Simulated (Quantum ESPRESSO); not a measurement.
# Energy of CoPdO₂ along an even scaling of the cell

System: CoPdO₂ (R-3m, 4 atoms in the cell).
Method: Kohn-Sham DFT of a periodic cell, LDA, GBRV 1.5 LDA, spin-polarised (Quantum ESPRESSO 7.5).

The 7 runs differ only in the geometry, by an even scaling of the cell at fixed fractional positions. The structure derives from a Materials Project entry.

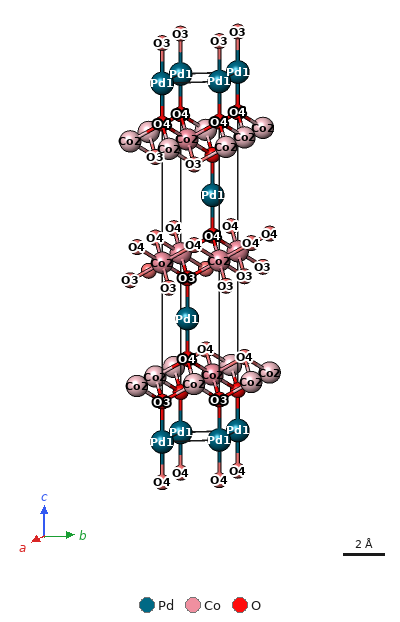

Figure 1. The structure of run 4 (ball-and-stick view of the cell 3 times as large as that of the calculation, set on its symmetry axes, seen slightly off an axis; neighbours outside the cell are drawn fainter; atoms are numbered from 1 in the order of the input). An atom can appear more than once, as a periodic image.

**Input of run 4**
```
&CONTROL
  calculation = 'scf'
  prefix = 'pwscf'
  outdir = './tmp'
  pseudo_dir = './pseudo'
  tprnfor = .true.
  tstress = .true.
  disk_io = 'nowf'
/
&SYSTEM
  ibrav = 0
  nat = 4
  ntyp = 3
  ecutwfc = 56
  ecutrho = 448
  nbnd = 34
  occupations = 'smearing'
  smearing = 'fd'
  degauss = 0.00367493
  nspin = 2
  starting_magnetization(1) = 0
  starting_magnetization(2) = 0.1176
  starting_magnetization(3) = 0
/
&ELECTRONS
  conv_thr = 8d-10
  electron_maxstep = 120
  mixing_beta = 0.3
/
ATOMIC_SPECIES
Pd   106.4200 pd_lda_v1.4.uspp.F.UPF
Co    58.9332 co_lda_v1.2.uspp.F.UPF
O     15.9990 o_lda_v1.2.uspp.F.UPF
CELL_PARAMETERS angstrom
   1.4316899074    0.8265865534    5.9577715763
  -1.4316899074    0.8265865534    5.9577715763
   0.0000000000   -1.6531731068    5.9577715763
ATOMIC_POSITIONS crystal
Pd     0.0000000000    0.0000000000    0.0000000000
Co     0.5000000000    0.5000000000    0.5000000000
O      0.1124760000    0.1124760000    0.1124760000
O      0.8875240000    0.8875240000    0.8875240000
K_POINTS automatic
6 6 6 0 0 0
```

Command:
```bash
OMP_NUM_THREADS=1 mpirun -n 2 pw.x -nk 2 -in pw.in > pw.out
```

Lattice vectors (Å) and fractional positions of run 4:
```
   1.431690    0.826587    5.957772
  -1.431690    0.826587    5.957772
   0.000000   -1.653173    5.957772
Pd  0.000000  0.000000  0.000000
Co  0.500000  0.500000  0.500000
O   0.112476  0.112476  0.112476
O   0.887524  0.887524  0.887524
```

Run 6 differs from it as follows:
```diff
-   1.4316899074    0.8265865534    5.9577715763
-  -1.4316899074    0.8265865534    5.9577715763
-   0.0000000000   -1.6531731068    5.9577715763
+   1.4505300930    0.8374639396    6.0361722983
+  -1.4505300930    0.8374639396    6.0361722983
+   0.0000000000   -1.6749278793    6.0361722983
```

**Results, with one run withheld**

```csv
run,volume per atom (Å³),"free energy per atom, from the lowest run given (meV)",pressure (GPa)
1,9.941,0.00,−3.96
2,10.153,8.33,−9.03
3,10.364,22.96,−13.51
4,10.576,43.14,−17.43
5,10.787,68.21,−20.90
6,10.999,?,?
7,11.210,130.67,−26.58
```

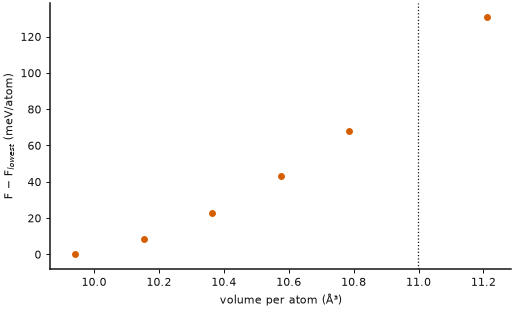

Figure 2. Free energy per atom of the runs given; the dotted line marks run 6.

What should run 6 give?

A cubic polynomial in V^(−2/3) (the Birch–Murnaghan form), fitted to the 6 runs given, misses them by at most 0.04 meV per atom. With x = V^(−2/3) − 0.20866 Å⁻², it reads F = 34.493 − 7398.5 x + 3.7081e+05 x² + 8.5246e+05 x³ (meV per atom). At run 6 it gives 97.63 meV per atom, and the run itself gives 97.56. The slope of the fit gives a pressure −dF/dV of −23.74 GPa there, and the run prints −23.92 GPa. The two needn't agree exactly: the fit is approximate, and the printed stress is taken on a finite basis. The fit has no minimum inside this range.

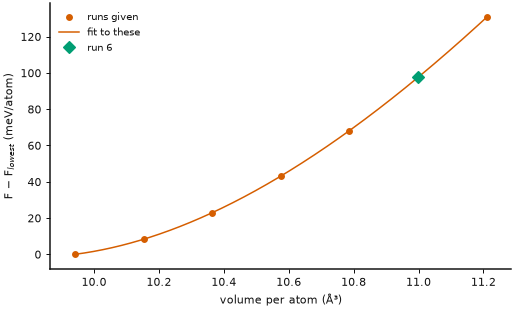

Figure 3. The fit and the withheld run.

**Some lines of the output (run 6)**
```
[...]
     total energy              =    -561.67812033 Ry
     total energy              =    -561.67952157 Ry
     total energy              =    -561.67886043 Ry
     total energy              =    -561.67919182 Ry
     total energy              =    -561.67917440 Ry
     total energy              =    -561.67918996 Ry
     total energy              =    -561.67919617 Ry
     total energy              =    -561.67919654 Ry
     total energy              =    -561.67919658 Ry
     the Fermi energy is    12.3431 ev
!    total energy              =    -561.67919659 Ry
     The total energy is F=E-TS. E is the sum of the following terms:
     Computing stress (Cartesian axis) and pressure
          total   stress  (Ry/bohr**3)                   (kbar)     P=     -239.24
```

Notes on the run: negative rho. Points of doubt noted for this run: coarse mesh.

Time and hardware: 7 timed runs behind this (LDA single point; inputs of 4 atoms) needed 3.6 to 4.1 min of wall time each (median 3.7 min), on 2 MPI ranks of Arm Neoverse V1. The hosts were shared, so the times are rough.
